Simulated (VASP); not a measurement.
# Which axis? Three views of MgI₂

MgI₂, trigonal, space group P3̄m1 (No. 164), with a = 4.128 Å and c = 7.005 Å. Cell and atoms were relaxed with PBEsol in VASP.

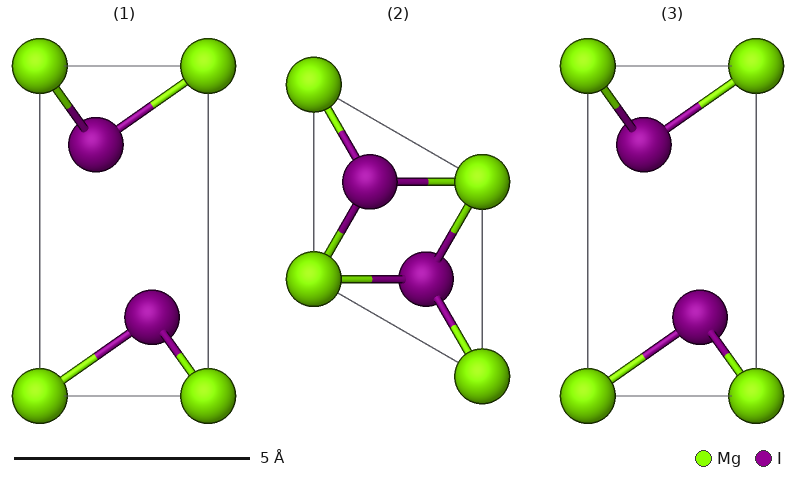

## Questions

1. Which panel looks down c?

## Answers

1. Panel (2). Down c the outline of a hexagonal cell is a rhombus with angles of 60° and 120°, 4.13 Å on a side. The other two show rectangles of 3.57 by 7.01 Å, since a and b make an angle of 120° and so one of them is seen foreshortened.

Atoms that lie behind one another merge in such a view: the 10 balls drawn show at 6 places down a, 6 places down b and 6 places down c.

Run time: 38 s on 8 MPI ranks of Intel Xeon Platinum 8259CL at 2.50GHz (Skylake/Cascade Lake), shared host (VASP, cell relaxation, PBEsol, MgI2, 3 atoms, k-mesh 5×5×3, cutoff 350 eV).
